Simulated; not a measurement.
# Band structure of BN

BN in the orthorhombic space group Fmm2; a = 2.490 Å, b = 6.555 Å and c = 4.307 Å. The plot shows bands computed with LDA (a plane-wave cutoff of 420 eV and 12 × 12 × 12 k-points). Dots are the computed points. Zero is the top of the valence band.

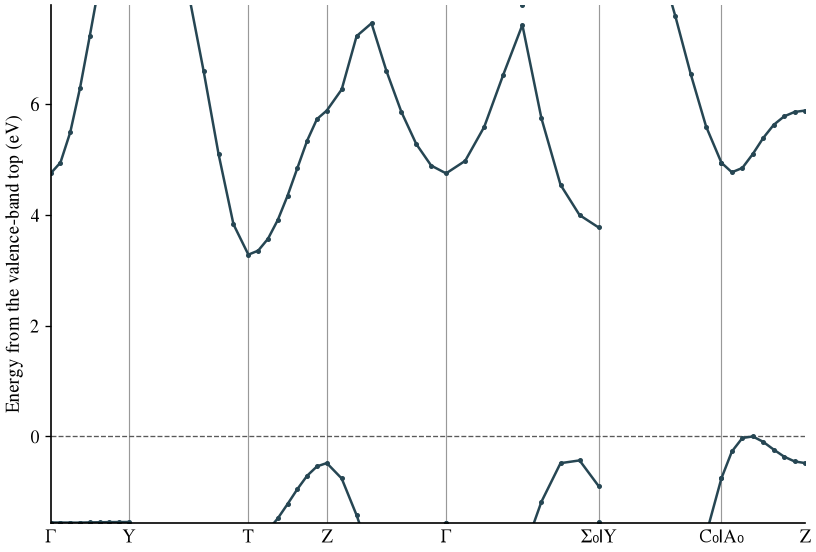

Along this path the valence-band top lies between A₀ and Z (about 38 % of the way from A₀) and the conduction-band bottom at T. The gap between them is 3.28 eV and indirect; the smallest vertical gap is 4.43 eV, between Σ₀ and Γ (about 13 % of the way from Σ₀). Gaps from LDA tend to fall short of measured ones, often by a third or more. BN normally takes another structure (P6₃/mmc).

Run times and hardware (LDA, BN, 2 atoms, k-mesh 12×12×12, cutoff 420 eV), all on 2 threads of Arm Neoverse V2, shared host:

| run | dense mesh | wall time |
| --- | --- | --- |
| cell relaxation | – | 7.5 s |
| SCF, dense-mesh levels and bands, from a saved state | 12×12×12 | 4.7 s |
